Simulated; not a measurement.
System: Ti₅Si, space group R32 (No. 155), 6 atoms in the cell.

```
Ti Si
1.0
     2.52425    1.45737    4.43836
    -2.52425    1.45737    4.43836
     0.00000   -2.91475    4.43836
Ti Si
5 1
Direct
  0.15136 0.15136 0.15136
  0.60456 0.39544 0.00000
  0.00000 0.60456 0.39544
  0.84864 0.84864 0.84864
  0.39544 0.00000 0.60456
  0.50000 0.50000 0.50000
```

DFT r2SCAN, scalar-relativistic, plane waves, PAW, no spin polarisation, 12×12×12 k mesh, 500 eV cutoff.

What will the band structure and density of states look like? The path is Γ–T–H2|H0–L–Γ–S0|S2–F–Γ.

A metal: bands cross the Fermi level along this path. The last band that the electron count would fill rises to 0.42 eV above the Fermi level at L, leaving holes there, and the next band dips to 0.20 eV below it between T and H2, holding electrons: an overlap of 0.62 eV. The density of states at the Fermi level is about 5.1 per eV and cell (mean within 0.25 eV), or 0.85 per atom. By projected weight, the states within 0.3 eV of the Fermi level are Ti 3d almost alone.

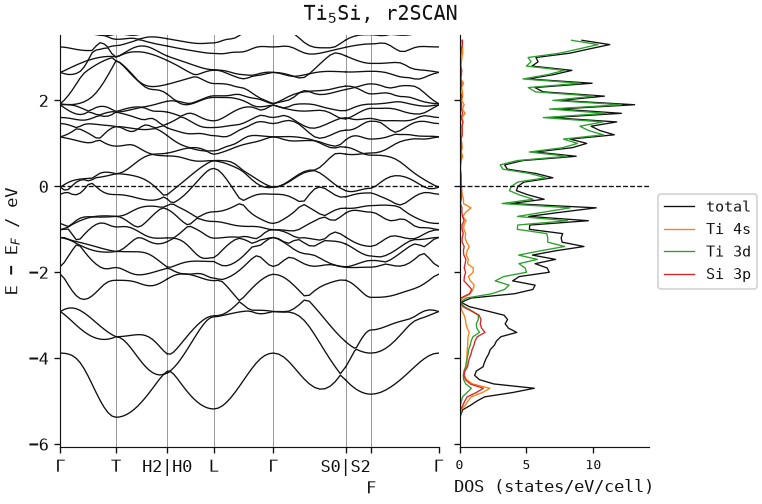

Band structure and density of states. Energies are counted from the Fermi level. The partial curves are projected on Löwdin-orthogonalised atomic shells.

Time and hardware: the r2SCAN single point behind this (6 atoms in its input) took 3 min (wall time) on one thread of AMD EPYC 9R45 (Zen 5), with a peak memory of 1.6 GiB. Launch command: `dft run input.yaml --threads 1 --pin off --max-ram 2560MiB --backend cpu --events-out ev --progress --plain --runs-dir out`. The host was shared with other jobs. The program was a development build.
